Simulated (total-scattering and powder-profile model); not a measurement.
# MgSb₂O₆: one structure, two pair distribution functions

Bystromite (MgSb₂O₆) (space group P4₂/mnm, No. 136); a = 4.630 Å and c = 9.210 Å. Both functions were computed from this structure, cut at Q = 24 Å⁻¹.

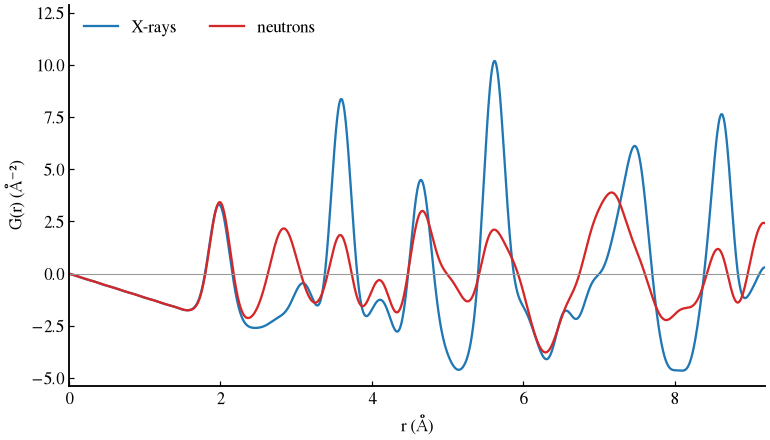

Every pair of atoms contributes at the same distance to both curves, but not with the same weight, since it counts by the product of what both atoms scatter. Sb–Sb pairs, nearest at 3.13 Å, have a weight of 8.03 with X-rays and 0.95 with neutrons (1 would be a pair of average scatterers). X-rays weigh atoms by their electrons (Sb 51, Mg 12 and O 8), neutrons by nuclear scattering lengths (Sb 5.6 fm, Mg 5.4 fm and O 5.8 fm).
